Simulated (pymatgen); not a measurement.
# Powder pattern of Cu₃P

Cu₃P, hexagonal, space group P6₃cm (No. 185), a = 6.999 Å and c = 7.136 Å. The X-ray powder pattern was calculated from the crystal structure from 0° to 45° for Cu Kα₁ radiation (1.5406 Å) (kinematic theory, neutral, spherical atoms, B factors of 1.3 to 1.5 Å²). Lines under 0.5 % of the strongest are left out.

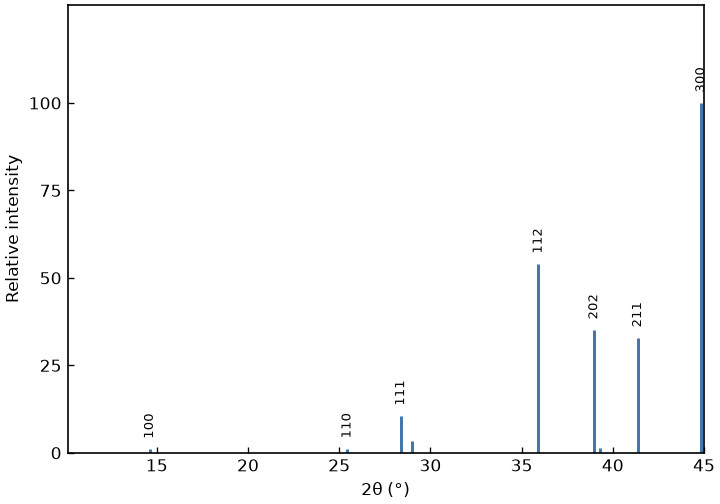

The strongest line is (300) at 2θ = 44.82°, which by Bragg's law belongs to a spacing of 2.020 Å. The next strongest, (112) at 35.92°, reaches 54 % of it. The first line, (100) at 14.60°, comes from the widest-spaced planes that reflect noticeably, 6.061 Å apart. Four lines reach a fifth of the strongest: (112), (202), (211) and (300).

Measured cost: 1.6 s on 1 thread of Arm Neoverse V1, shared host (pymatgen, X-ray powder pattern, Cu3P).
